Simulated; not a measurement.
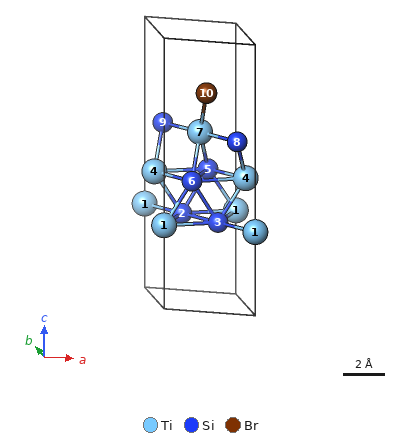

The input geometry (ball-and-stick view of the cell of the calculation, with the vacuum cut short, seen slightly off an axis; atoms are numbered from 1 in the order of the input). An atom can appear more than once, as a periodic image.

**Geometry relaxation, with input and output: Ti3Si6Br (part 1 of 3)**

System: Ti3Si6Br (slab, 10 atoms in the cell).
Method: DFT PBE+D3(BJ), scalar-relativistic, plane waves, PAW, no spin polarisation.

The structure derives from an entry of the Crystallography Open Database. The input holds or restrains some coordinates. Forces given for the steps count only the free coordinates. It belongs to a series of runs on one base structure; here: Br put at a hollow Si-Ti-Si site. Figures and captions count atoms from 1; the log counts them from 0 in places.

### Output
```
Engine: dft, x86_64-unknown-linux-gnu
Pseudopotentials: kind: paw
Pseudopotential: Ti, paw, valence charge 12, recommended cutoff 420 eV (normal), Ti.paw
Pseudopotential: Si, paw, valence charge 4, recommended cutoff 420 eV (normal), Si.paw
Pseudopotential: Br, paw, valence charge 7, recommended cutoff 420 eV (normal), Br.paw
Functional definition: PBE
  parameter kappa = 0.804
  parameter beta = 0.06672455060314922
  exchange = pbe_x(kappa = kappa, mu = beta*pi^2/3)
  correlation = pbe_c(beta = beta)
Crystal: 10 atoms, lattice volume = 447.039 Å³
Basis set: ecut = 420 eV, 8691 PW (Γ), exchange–correlation on 64×64×320 points (8 copies of the dense FFT grid, shifted against one another)
Bands: 44, of which v1, the nominal top of the filled ones, is band 34 counted from 1 (33 counted from 0)
Symmetry: 1 space group operations
Space group: P1 (ITA 1), of the structure as read, at distance tolerance 7.6e-5 Å
k-points: 25 of 49 (time reversal used)
Non-local potential: Ti, projectors of the file, l = 0: 3, l = 1: 2, l = 2: 3, l = 3: 1
Non-local potential: Si, projectors of the file, l = 0: 2, l = 1: 2, l = 2: 2
Non-local potential: Br, projectors of the file, l = 0: 2, l = 1: 2, l = 2: 2
PAW form: soft (Blöchl's): semilocal exchange-correlation on the pseudo side does not see the compensation charge
PAW one-centre angular grid: Ti, 590 points (default); XC on 64 Gauss nodes
PAW one-centre angular grid: Si, 110 points (default); XC on 64 Gauss nodes
PAW one-centre angular grid: Br, 110 points (default); XC on 64 Gauss nodes
Initial density: superposition of atomic densities (neutral atoms: chi_scale 0, normalization atom), corrected by the library's trained network
Initial wavefunctions: pseudopotential atomic-orbital guess
Functional: x = pbe(κ = 0.804, μ = 0.2195149727645171), c = pbe(β = 0.06672455060314922)
SCF iter   1: F=—  HF=-14102.347854 eV  |F-HF|=—  |Δ(HF+E_count)|=         —  Δρ=4.30e-3  dr2=1.79e-1  ethr=1.77e-3  p=-0.116 e·Å  D=-4.68e-2 V/Å  ΔV_dip=1.09 eV  dr2_dipole=1.74e-2  V_vac-E_F(+/−)=5.01/3.92 eV  ⟨swp⟩=9.3  Hψ=6199  notcnv=0
efield: sawtooth ramp at fractional position 0.9890 (placed from the atoms, in the widest stretch of the axis that holds none; the zero of the levels goes with the place), width 0.0400; the density the first Hamiltonian is built on has a dipole p = -0.116 e·Å; the dipole correction subtracts the counter field D = -4.68e-2 V/Å, which shifts the + side's vacuum level by +1.09 eV against the − side's; the planar-averaged density in the ramp window peaks in size at 1.0e-5 e/Å³
preconditioner: auto → LDOS  [metal: Δε(μ)=0.015 eV  Ē_g=6.102 eV  σ=0.100 eV  W_gap=0.08  n_scr=68 (ndim 8)  ℏωp=11.5 eV  f_vac=0.568  D(μ)=7.20/eV (n_scr^D=42)  β→1.0]
SCF iter   2: F=—  HF=-14102.342444 eV  |F-HF|=—  |Δ(HF+E_count)|=   5.41e-3  Δρ=1.97e-3  dr2=2.13e-2  ethr=2.67e-4  p=-0.148 e·Å  D=-5.99e-2 V/Å  ΔV_dip=1.39 eV  dr2_dipole=7.66e-4  V_vac-E_F(+/−)=5.20/3.81 eV  ⟨swp⟩=2.4  Hψ=2084  notcnv=0  defer=60
SCF iter   3: F=—  HF=-14102.339379 eV  |F-HF|=—  |Δ(HF+E_count)|=   3.07e-3  Δρ=5.83e-4  dr2=3.18e-3  ethr=3.18e-5  p=-0.150 e·Å  D=-6.06e-2 V/Å  ΔV_dip=1.41 eV  dr2_dipole=1.54e-4  V_vac-E_F(+/−)=5.23/3.82 eV  ⟨swp⟩=2.3  Hψ=1980  notcnv=0  defer=60
SCF iter   4: F=—  HF=-14102.338826 eV  |F-HF|=—  |Δ(HF+E_count)|=   5.53e-4  Δρ=1.45e-4  dr2=2.12e-4  ethr=4.75e-6  p=-0.149 e·Å  D=-6.04e-2 V/Å  ΔV_dip=1.40 eV  dr2_dipole=1.49e-5  V_vac-E_F(+/−)=5.23/3.83 eV  ⟨swp⟩=3.0  Hψ=1940  notcnv=0  defer=35
SCF iter   5: F=—  HF=-14102.338849 eV  |F-HF|=—  |Δ(HF+E_count)|=   2.31e-5  Δρ=5.25e-5  dr2=2.58e-5  ethr=3.17e-7  p=-0.149 e·Å  D=-6.04e-2 V/Å  ΔV_dip=1.40 eV  dr2_dipole=6.72e-8  V_vac-E_F(+/−)=5.23/3.83 eV  ⟨swp⟩=2.2  Hψ=1752  notcnv=0  defer=26
SCF iter   6: F=-14102.338852 eV  HF=-14102.338855 eV  |F-HF|=3.08e-6  |Δ(HF+E_count)|=   6.10e-6  Δρ=2.26e-5  dr2=5.79e-6  ethr=3.36e-8  p=-0.149 e·Å  D=-6.02e-2 V/Å  ΔV_dip=1.40 eV  dr2_dipole=3.58e-7  V_vac-E_F(+/−)=5.23/3.84 eV  ⟨swp⟩=24.2  Hψ=13625  notcnv=0
SCF 1 converged in 6 iterations: F = -14102.338852 eV  dr2 = 5.79e-6
  greatest PAW one-centre occupation: 0.999 electrons in one spin orbital (limit 2), on the Ti atom at site 3 (counted from 0), in its partial waves of l = 0
relax step   1: F+E_penalty+E_count = -14102.33885167 eV  Δ(F+E_penalty+E_count) = +0.000e0 eV  max|allowed force component| = 7.275e-1 eV/Å  Δτ_max = 0.0000 Å  (6 SCF iters, dr2 threshold 2.25e-5 eV, accepted)
Initial density: handed on by an earlier stage of this run
Initial wavefunctions: those handed on with the density
iter 1 solved again at ethr=1.62e-4 eV; its pass at ethr=3.10e-3 eV (dr2=1.09e-1 eV) is discarded
SCF iter   1: F=—  HF=-14102.572450 eV  |F-HF|=—  |Δ(HF+E_count)|=         —  Δρ=3.20e-3  dr2=9.63e-2  ethr=1.62e-4  p=-0.149 e·Å  D=-6.02e-2 V/Å  ΔV_dip=1.40 eV  dr2_dipole=5.84e-6  V_vac-E_F(+/−)=5.22/3.82 eV  ⟨swp⟩=2.5  Hψ=4287  notcnv=0  defer=84
efield: sawtooth ramp at fractional position 0.9890 (handed on by an earlier solve), width 0.0400; the density the first Hamiltonian is built on has a dipole p = -0.149 e·Å; the dipole correction subtracts the counter field D = -6.02e-2 V/Å, which shifts the + side's vacuum level by +1.40 eV against the − side's; the planar-averaged density in the ramp window peaks in size at 4.1e-7 e/Å³
preconditioner: auto → LDOS  [metal: Δε(μ)=0.013 eV  Ē_g=6.121 eV  σ=0.100 eV  W_gap=0.07  n_scr=68 (ndim 8)  ℏωp=11.5 eV  f_vac=0.565  D(μ)=7.37/eV (n_scr^D=42)  β→1.0]
SCF iter   2: F=—  HF=-14102.560466 eV  |F-HF|=—  |Δ(HF+E_count)|=   1.20e-2  Δρ=1.59e-3  dr2=1.90e-2  ethr=1.44e-4  p=-0.149 e·Å  D=-6.04e-2 V/Å  ΔV_dip=1.40 eV  dr2_dipole=5.87e-4  V_vac-E_F(+/−)=5.24/3.84 eV  ⟨swp⟩=2.0  Hψ=1956  notcnv=0  defer=84
SCF iter   3: F=—  HF=-14102.557145 eV  |F-HF|=—  |Δ(HF+E_count)|=   3.32e-3  Δρ=4.92e-4  dr2=2.79e-3  ethr=2.84e-5  p=-0.153 e·Å  D=-6.17e-2 V/Å  ΔV_dip=1.43 eV  dr2_dipole=3.32e-8  V_vac-E_F(+/−)=5.28/3.84 eV  ⟨swp⟩=3.0  Hψ=1986  notcnv=0  defer=84
SCF iter   4: F=—  HF=-14102.556540 eV  |F-HF|=—  |Δ(HF+E_count)|=   6.05e-4  Δρ=1.45e-4  dr2=2.20e-4  ethr=4.16e-6  p=-0.152 e·Å  D=-6.17e-2 V/Å  ΔV_dip=1.43 eV  dr2_dipole=5.13e-7  V_vac-E_F(+/−)=5.27/3.84 eV  ⟨swp⟩=3.2  Hψ=2062  notcnv=0  defer=84
SCF iter   5: F=-14102.556518 eV  HF=-14102.556529 eV  |F-HF|=1.16e-5  |Δ(HF+E_count)|=   1.04e-5  Δρ=3.72e-5  dr2=2.09e-5  ethr=4.94e-8  p=-0.153 e·Å  D=-6.18e-2 V/Å  ΔV_dip=1.44 eV  dr2_dipole=5.39e-8  V_vac-E_F(+/−)=5.28/3.84 eV  ⟨swp⟩=25.9  Hψ=14011  notcnv=0
SCF 2 converged in 5 iterations: F = -14102.556518 eV  dr2 = 2.09e-5
[... from here on the iterations of each SCF are left out, up to the last one ...]
relax step   2: F+E_penalty+E_count = -14102.55651758 eV  Δ(F+E_penalty+E_count) = -2.177e-1 eV  max|allowed force component| = 6.703e-1 eV/Å  Δτ_max = 0.1949 Å  (5 SCF iters, dr2 threshold 3.31e-5 eV, accepted)
efield: sawtooth ramp at fractional position 0.9890 (handed on by an earlier solve), width 0.0400; the density the first Hamiltonian is built on has a dipole p = -0.153 e·Å; the dipole correction subtracts the counter field D = -6.18e-2 V/Å, which shifts the + side's vacuum level by +1.44 eV against the − side's; the planar-averaged density in the ramp window peaks in size at 8.9e-7 e/Å³
preconditioner: auto → LDOS  [metal: Δε(μ)=0.019 eV  Ē_g=6.143 eV  σ=0.100 eV  W_gap=0.11  n_scr=68 (ndim 8)  ℏωp=11.5 eV  f_vac=0.567  D(μ)=7.44/eV (n_scr^D=42)  β→1.0]
SCF 3 converged in 5 iterations: F = -14102.726821 eV  dr2 = 1.14e-5
relax step   3: F+E_penalty+E_count = -14102.72682125 eV  Δ(F+E_penalty+E_count) = -1.703e-1 eV  max|allowed force component| = 5.671e-1 eV/Å  Δτ_max = 0.1958 Å  (5 SCF iters, dr2 threshold 2.81e-5 eV, accepted)
efield: sawtooth ramp at fractional position 0.9890 (handed on by an earlier solve), width 0.0400; the density the first Hamiltonian is built on has a dipole p = -0.144 e·Å; the dipole correction subtracts the counter field D = -5.81e-2 V/Å, which shifts the + side's vacuum level by +1.35 eV against the − side's; the planar-averaged density in the ramp window peaks in size at 4.3e-7 e/Å³
preconditioner: auto → LDOS  [metal: Δε(μ)=0.041 eV  Ē_g=6.145 eV  σ=0.100 eV  W_gap=0.23  n_scr=68 (ndim 8)  ℏωp=11.5 eV  f_vac=0.564  D(μ)=7.13/eV (n_scr^D=42)  β→1.0]
SCF 4 converged in 5 iterations: F = -14102.846279 eV  dr2 = 1.51e-5
relax step   4: F+E_penalty+E_count = -14102.84627874 eV  Δ(F+E_penalty+E_count) = -1.195e-1 eV  max|allowed force component| = 5.035e-1 eV/Å  Δτ_max = 0.1958 Å  (5 SCF iters, dr2 threshold 1.00e-4 eV, accepted)
efield: sawtooth ramp at fractional position 0.9890 (handed on by an earlier solve), width 0.0400; the density the first Hamiltonian is built on has a dipole p = -0.172 e·Å; the dipole correction subtracts the counter field D = -6.97e-2 V/Å, which shifts the + side's vacuum level by +1.62 eV against the − side's; the planar-averaged density in the ramp window peaks in size at 6.6e-7 e/Å³
preconditioner: auto → LDOS  [metal: Δε(μ)=0.017 eV  Ē_g=6.140 eV  σ=0.100 eV  W_gap=0.10  n_scr=68 (ndim 8)  ℏωp=11.5 eV  f_vac=0.565  D(μ)=7.22/eV (n_scr^D=42)  β→1.0]
SCF 5 converged in 5 iterations: F = -14102.940042 eV  dr2 = 9.96e-6
relax step   5: F+E_penalty+E_count = -14102.94004209 eV  Δ(F+E_penalty+E_count) = -9.376e-2 eV  max|allowed force component| = 3.243e-1 eV/Å  Δτ_max = 0.1989 Å  (5 SCF iters, dr2 threshold 1.00e-4 eV, accepted)
efield: sawtooth ramp at fractional position 0.9890 (handed on by an earlier solve), width 0.0400; the density the first Hamiltonian is built on has a dipole p = -0.158 e·Å; the dipole correction subtracts the counter field D = -6.38e-2 V/Å, which shifts the + side's vacuum level by +1.48 eV against the − side's; the planar-averaged density in the ramp window peaks in size at 4.7e-7 e/Å³
preconditioner: auto → LDOS  [metal: Δε(μ)=0.013 eV  Ē_g=6.148 eV  σ=0.100 eV  W_gap=0.08  n_scr=68 (ndim 8)  ℏωp=11.5 eV  f_vac=0.563  D(μ)=7.22/eV (n_scr^D=42)  β→1.0]
SCF 6 converged in 5 iterations: F = -14103.004797 eV  dr2 = 9.13e-6
relax step   6: F+E_penalty+E_count = -14103.00479661 eV  Δ(F+E_penalty+E_count) = -6.475e-2 eV  max|allowed force component| = 2.216e-1 eV/Å  Δτ_max = 0.1950 Å  (5 SCF iters, dr2 threshold 4.36e-5 eV, accepted)
efield: sawtooth ramp at fractional position 0.9890 (handed on by an earlier solve), width 0.0400; the density the first Hamiltonian is built on has a dipole p = -0.169 e·Å; the dipole correction subtracts the counter field D = -6.85e-2 V/Å, which shifts the + side's vacuum level by +1.59 eV against the − side's; the planar-averaged density in the ramp window peaks in size at 6.3e-7 e/Å³
preconditioner: auto → LDOS  [metal: Δε(μ)=0.035 eV  Ē_g=6.134 eV  σ=0.100 eV  W_gap=0.19  n_scr=68 (ndim 8)  ℏωp=11.5 eV  f_vac=0.562  D(μ)=7.33/eV (n_scr^D=42)  β→1.0]
SCF 7 converged in 5 iterations: F = -14103.046314 eV  dr2 = 1.18e-5
relax step   7: F+E_penalty+E_count = -14103.04631412 eV  Δ(F+E_penalty+E_count) = -4.152e-2 eV  max|allowed force component| = 1.306e-1 eV/Å  Δτ_max = 0.2000 Å  (5 SCF iters, dr2 threshold 2.04e-5 eV, accepted)
efield: sawtooth ramp at fractional position 0.9890 (handed on by an earlier solve), width 0.0400; the density the first Hamiltonian is built on has a dipole p = -0.172 e·Å; the dipole correction subtracts the counter field D = -6.95e-2 V/Å, which shifts the + side's vacuum level by +1.61 eV against the − side's; the planar-averaged density in the ramp window peaks in size at 1.2e-6 e/Å³
preconditioner: auto → LDOS  [metal: Δε(μ)=0.040 eV  Ē_g=6.128 eV  σ=0.100 eV  W_gap=0.22  n_scr=68 (ndim 8)  ℏωp=11.5 eV  f_vac=0.561  D(μ)=7.39/eV (n_scr^D=42)  β→1.0]
SCF 8 converged in 6 iterations: F = -14103.072193 eV  dr2 = 5.87e-7
relax step   8: F+E_penalty+E_count = -14103.07219279 eV  Δ(F+E_penalty+E_count) = -2.588e-2 eV  max|allowed force component| = 6.729e-2 eV/Å  Δτ_max = 0.2000 Å  (6 SCF iters, dr2 threshold 5.92e-6 eV, accepted)
efield: sawtooth ramp at fractional position 0.9890 (handed on by an earlier solve), width 0.0400; the density the first Hamiltonian is built on has a dipole p = -0.174 e·Å; the dipole correction subtracts the counter field D = -7.03e-2 V/Å, which shifts the + side's vacuum level by +1.63 eV against the − side's; the planar-averaged density in the ramp window peaks in size at 1.3e-6 e/Å³
preconditioner: auto → LDOS  [metal: Δε(μ)=0.032 eV  Ē_g=6.108 eV  σ=0.100 eV  W_gap=0.18  n_scr=68 (ndim 8)  ℏωp=11.5 eV  f_vac=0.560  D(μ)=7.09/eV (n_scr^D=42)  β→1.0]
SCF 9 converged in 6 iterations: F = -14103.085010 eV  dr2 = 9.44e-7
  Residual-converged pass: ⟨swp⟩=1.0  Hψ=1201  notcnv=0  max |occ|·‖R‖ = 7.1e-9 eV (tolerance 1.0e-8 eV)  dr2=9.44e-7  dr2_onsite=2.05e-8  max |Δocc| = 7.1e-11
relax step   9: F+E_penalty+E_count = -14103.08501014 eV  Δ(F+E_penalty+E_count) = -1.282e-2 eV  max|allowed force component| = 8.317e-2 eV/Å  Δτ_max = 0.2000 Å  (6 SCF iters, dr2 threshold 1.20e-6 eV, accepted)
efield: sawtooth ramp at fractional position 0.9890 (handed on by an earlier solve), width 0.0400; the density the first Hamiltonian is built on has a dipole p = -0.175 e·Å; the dipole correction subtracts the counter field D = -7.09e-2 V/Å, which shifts the + side's vacuum level by +1.65 eV against the − side's; the planar-averaged density in the ramp window peaks in size at 1.7e-6 e/Å³
preconditioner: auto → LDOS  [metal: Δε(μ)=0.014 eV  Ē_g=6.106 eV  σ=0.100 eV  W_gap=0.08  n_scr=68 (ndim 8)  ℏωp=11.5 eV  f_vac=0.560  D(μ)=7.10/eV (n_scr^D=42)  β→1.0]
SCF 10 converged in 5 iterations: F = -14103.090156 eV  dr2 = 1.04e-6
relax step  10: F+E_penalty+E_count = -14103.09015646 eV  Δ(F+E_penalty+E_count) = -5.146e-3 eV  max|allowed force component| = 1.227e-2 eV/Å  Δτ_max = 0.1259 Å  (5 SCF iters, dr2 threshold 1.84e-6 eV, accepted)
efield: sawtooth ramp at fractional position 0.9890 (handed on by an earlier solve), width 0.0400; the density the first Hamiltonian is built on has a dipole p = -0.175 e·Å; the dipole correction subtracts the counter field D = -7.10e-2 V/Å, which shifts the + side's vacuum level by +1.65 eV against the − side's; the planar-averaged density in the ramp window peaks in size at 1.7e-6 e/Å³
preconditioner: auto → LDOS  [metal: Δε(μ)=0.013 eV  Ē_g=6.101 eV  σ=0.100 eV  W_gap=0.07  n_scr=68 (ndim 8)  ℏωp=11.5 eV  f_vac=0.560  D(μ)=7.12/eV (n_scr^D=42)  β→1.0]
SCF 11 converged in 3 iterations: F = -14103.090157 eV  dr2 = 6.85e-8
relax step  11: F+E_penalty+E_count = -14103.09015710 eV  Δ(F+E_penalty+E_count) = -6.377e-7 eV  max|allowed force component| = 1.229e-2 eV/Å  Δτ_max = 0.0000 Å  (3 SCF iters, accepted)
```

The PBE+D3(BJ) relaxation behind this (10 atoms in its input) needed 12 min of wall time on one thread of Intel Xeon Platinum 8488C (Sapphire Rapids), with a peak memory of 0.81 GiB. Command: `dft run input.yaml --threads 1 --pin off --max-ram 2560MiB --backend cpu --events-out ev --progress --plain --runs-dir out`. The host was shared with other jobs. The program was a development build.
